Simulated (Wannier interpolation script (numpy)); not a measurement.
# The intrinsic spin Hall effect of Hg

Hg in the hexagonal space group P6₃/mmc; a = 3.462 Å and c = 5.488 Å. Bands with spin–orbit coupling from PBE in Quantum ESPRESSO were turned into Wannier functions on 5 × 5 × 3 k-points and interpolated to 100 × 100 × 60 for the sum, with Fermi occupations at 300 K. The component σ^z_xy gives the flow along x of spin along z when the field points along y; the unit is (ħ/e) S/cm, and numbers given in ħ/2e are twice as large. Here x lies along a and z along c.

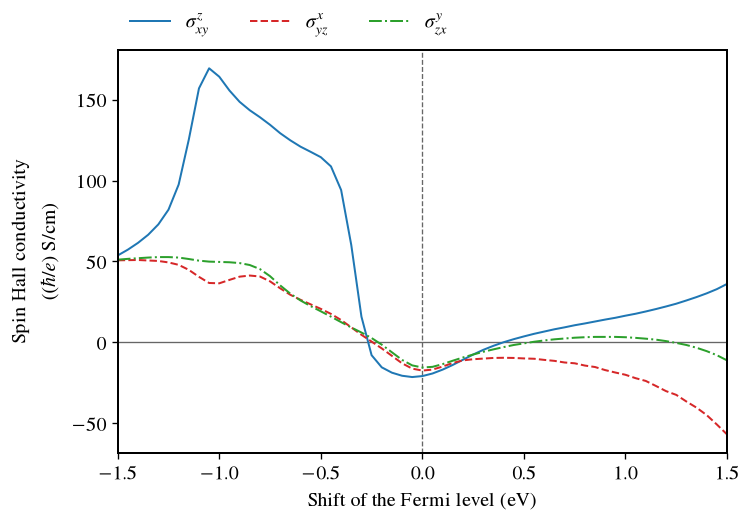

At the Fermi level the component σ^z_xy is −21 (ħ/e) S/cm. Within 0.1 eV to either side it lies between −21 and −17 (ħ/e) S/cm. σ^z_xy changes sign at about −0.25 and +0.40 eV. σ^z_xy lies farthest from zero at −1.05 eV, with 169 (ħ/e) S/cm. The unnamed code, with its own potentials, gives −20 (ħ/e) S/cm for the same cell (σ^z_xy). Small kinks in the curve can come from the finite mesh. The other components shown are σ^x_yz = −17 and σ^y_zx = −16 (ħ/e) S/cm at the Fermi level. The horizontal axis shifts the Fermi level through fixed bands, a rough stand-in for doping or alloying. What impurities add to the effect isn't part of this sum. The structure is taken as given: this run doesn't tell whether it is the form that the compound takes at room conditions.

The underlying crystal structure is not the ambient form of Hg, or its cell was measured under non-ambient conditions.

Unless a measurement is named, the values are calculated.

Wall times in the study that this comes from, which may hold more runs than are used here (PBE, spin-orbit, Hg, 2 atoms, cutoff 761.9 eV), on shared hosts:

| program | run | k-mesh | hardware | wall time |
| --- | --- | --- | --- | --- |
| Quantum ESPRESSO's pw.x | SCF | 7×7×4 | 4 MPI ranks of AMD EPYC 7B13 (Zen 3) | 22 s |
| Quantum ESPRESSO's pw.x | states at fixed density | 5×5×3 | 4 MPI ranks of AMD EPYC 7B13 (Zen 3) | 86 s |
| Wannier interpolation script | sums over meshes up to 100×100×60 | 5×5×3 | 4 threads of AMD EPYC 7B13 (Zen 3) | 66 s |

Each time is that of one step. Some steps read the files of earlier runs, which need not all be listed here.
